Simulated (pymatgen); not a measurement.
# Two forms of CaHg₃ told apart by their powder lines

CaHg₃ is shown here in two structures: hexagonal P6₃/mmc with a = 6.709 Å and c = 5.083 Å, and orthorhombic Cmcm with a = 6.538 Å, b = 12.009 Å and c = 5.216 Å; both cells were computed by DFT. Both are simulations from the crystal structure: Cu Kα radiation (1.5418 Å), from 0° to 60°, kinematic theory, B factors of 0.6 to 1.0 Å². Lines under 1 % of the strongest are left out.

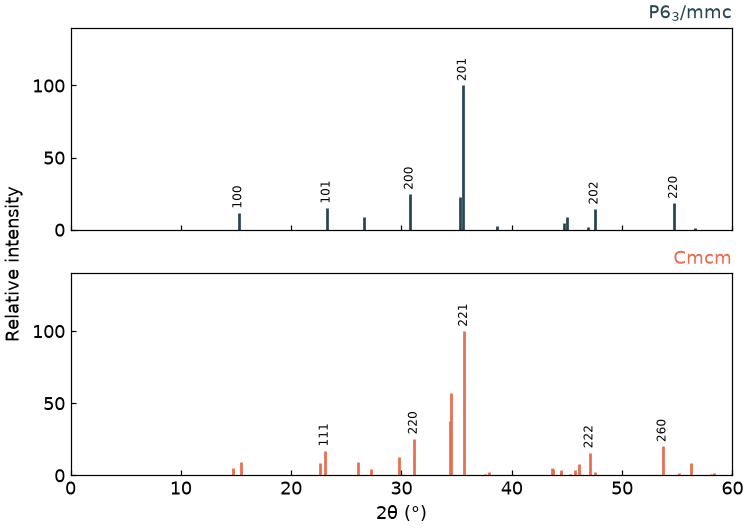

A line at 34.47° (57 %) points to Cmcm: P6₃/mmc has none within 0.6° of it. The P6₃/mmc form takes 24.8 Å³ an atom, the Cmcm form 25.6 Å³. The simulation doesn't tell which of the two is stable.

What the underlying runs cost (pymatgen, X-ray powder pattern, CaHg3): 2 runs, 1.5 to 1.6 s each, on 1 thread of Arm Neoverse V1, shared host.
